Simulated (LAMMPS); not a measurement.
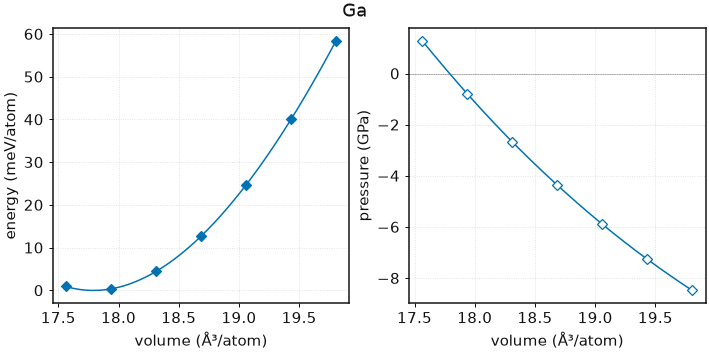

Calculation (LAMMPS 22 Jul 2025 update 4): interatomic potential or force field; energies at scaled volumes of the given cell, shape and fractions fixed unless a setting frees them, counted from the fit's minimum, third-order Birch-Murnaghan fit.

- method: analytic-bond-order
- potentials: GaAs.bop.table

Cell as given: a = 4.316 Å, b = 4.316 Å, c = 3.170 Å, α = 90.00°, β = 90.00°, γ = 140.74°; 2 atoms.

**Figure.** Energy and pressure against volume for Ga, space group Cmcm (No. 63).

A third-order Birch–Murnaghan fit gives V0 = 17.79 Å³/atom, B0 = 98.3 GPa and B′ = 4.0. The energy is 0.91 meV/atom at volume 17.56 Å³/atom and 58.40 meV/atom at 19.81 Å³/atom; the lowest computed point is at volume 17.94 Å³/atom (0.37 meV/atom). The pressure falls from 1.28 GPa at volume 17.56 Å³/atom to −8.48 GPa at 19.81 Å³/atom, and changes sign near 17.79 Å³/atom.

Caveats: shape and atomic fractions are frozen while scaling, which makes layered, chain and framework solids too stiff.

The LAMMPS run behind this took 0.18 s of wall time on one thread of Arm Neoverse V2. Command: `lmp -in in.lammps -log none -nocite`. The host was shared with other jobs, which can slow a run.
